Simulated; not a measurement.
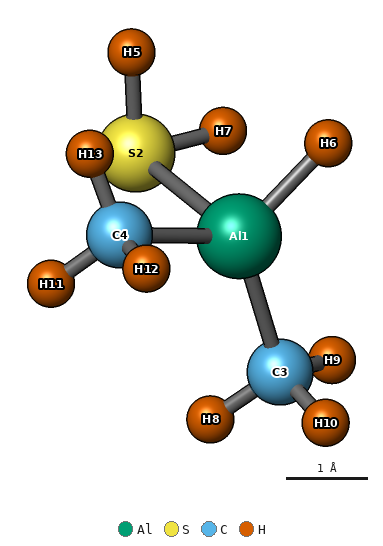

Fig. 1: The input geometry (ball-and-stick view, seen at a tilt; atoms are numbered from 1 in the order of the input). Sticks mark near contacts.

**Run report: C$_{2}$H$_{9}$AlS, single-point calculation**

The run: single-point calculation of C$_{2}$H$_{9}$AlS. Method and program: RKS PBE0-D4/def2-TZVPP.

The geometry is the product side of a reaction. The reaction was set up to form Al1–H6 and S2–H5 and to break Al1–S2 and H5–H6 (atoms counted from 1 in the order of the input); sticks are drawn by distance alone. The geometry comes from this level: PBE0-D4/def2-TZVP.

Output
```
Functional definition: PBE0
  name "PBE0"
  cite "Adamo & Barone, J. Chem. Phys. 110, 6158 (1999) doi:10.1063/1.478522"
  cite "Perdew, Burke & Ernzerhof, Phys. Rev. Lett. 77, 3865 (1996) doi:10.1103/PhysRevLett.77.3865"
  parent pbe
  parameter a = 0.25
  parameter kappa = 0.804
  parameter beta = 0.06672455060314922
  exchange = (1 - a)*pbe_x(kappa = kappa, mu = beta*pi^2/3) + a*exact_x
  correlation = pbe_c(beta = beta)
1506 factors; their error is unknown
mean field evaluation 1: about -19633.4817 eV, gradient 7.2e1 eV
mean field evaluation 2: about -19627.4633 eV, gradient 7.9e1 eV
mean field evaluation 4: about -19645.2961 eV, gradient 2.3e0 eV
mean field evaluation 8: about -19645.3079 eV, gradient 6.4e-2 eV
mean field evaluation 16: about -19645.3190 eV, gradient 3.2e-5 eV
mean field -19645.31897899 eV, -721.9521564025 hartree, gradient 3.2e-5 eV, S^2 0.000000; 0 other end points of the search recorded, 0 dependent functions left out
reference -19645.31901648 eV, -721.9521577802 hartree; 25, 25 occupied and 247, 247 virtual orbitals, 1506 factors
Total energy: -19645.53495464 eV, -721.9600933612 hartree
```

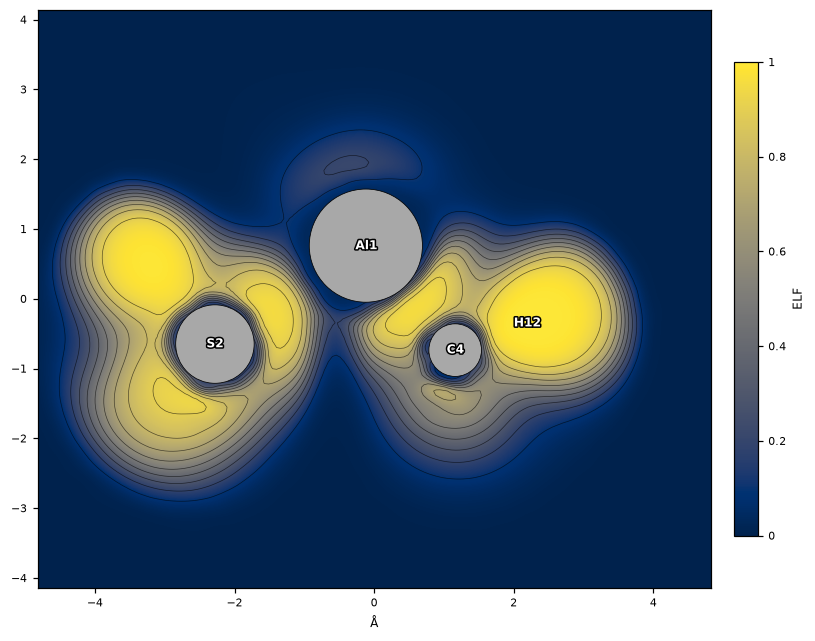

Fig. 2: Electron localisation function on the plane of atoms S2, Al1 and C4. Grey discs, where drawn, cover atomic cores. C–Al (1.97 Å): the ELF peaks at about 0.95 between the atoms, which marks a shared but strongly polarised pair.

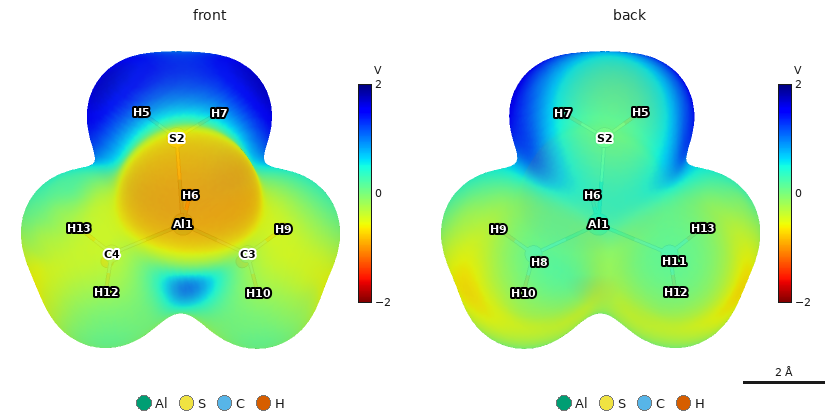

Fig. 3: The molecular electrostatic potential painted on the density surface at 0.001 e/bohr³, seen face on and from behind; the colour scale runs from red (negative) to blue (positive).

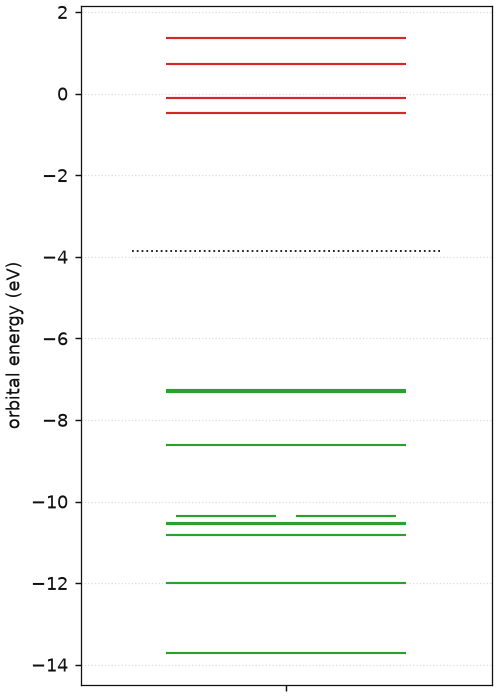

Fig. 4: Orbital energies near the frontier; the dotted line parts filled from empty levels, and levels within 0.02 eV of each other stand side by side. Highest filled −7.25 eV, lowest empty −0.48 eV, 6.77 eV apart.

This output came from the following input.

The input
```yaml
crystal:
  periodic: [false, false, false]
  atoms:
    - {symbol: Al, position_ang: [-0.429266, -0.234719, -0.325554]}
    - {symbol: S, position_ang: [1.571711, 1.327267, -0.794777]}
    - {symbol: C, position_ang: [-1.361421, 0.927313, 0.962293]}
    - {symbol: C, position_ang: [0.602543, -1.781513, 0.323357]}
    - {symbol: H, position_ang: [2.010076, 0.682359, -1.889126]}
    - {symbol: H, position_ang: [-0.975738, -0.275083, -1.834224]}
    - {symbol: H, position_ang: [0.889587, 2.228217, -1.522000]}
    - {symbol: H, position_ang: [-0.755639, 1.145612, 1.847673]}
    - {symbol: H, position_ang: [-1.676248, 1.881473, 0.527873]}
    - {symbol: H, position_ang: [-2.272773, 0.434201, 1.320042]}
    - {symbol: H, position_ang: [1.188656, -1.550789, 1.218690]}
    - {symbol: H, position_ang: [-0.077377, -2.597226, 0.595364]}
    - {symbol: H, position_ang: [1.285791, -2.187013, -0.429612]}
basis:
  gaussian: {orbitals: def2-TZVPP}
hamiltonian: {xc: pbe0, dispersion: d4}
output: {orbitals: {seedname: orbitals}}
```

Launch command:
```bash
dft run in.yaml --threads 4 --pin off --events-out ev --progress --plain --max-ram 9574MiB
```

Results in brief

| quantity | value |
| --- | --- |
| outcome | converged |
| total energy | −19645.5350 eV |
| mean-field energy | −19645.3190 eV |
| dispersion energy | −0.2159 eV |
| SCF solution under orbital rotations | stable |
| HOMO | −7.25 eV |
| LUMO | −0.48 eV |
| hardware | 4 threads of Arm Neoverse V2, 23 GiB of memory available, shared host |
| wall time | 3.5 s (CPU time 12 s) |
| peak memory | 0.69 GiB |
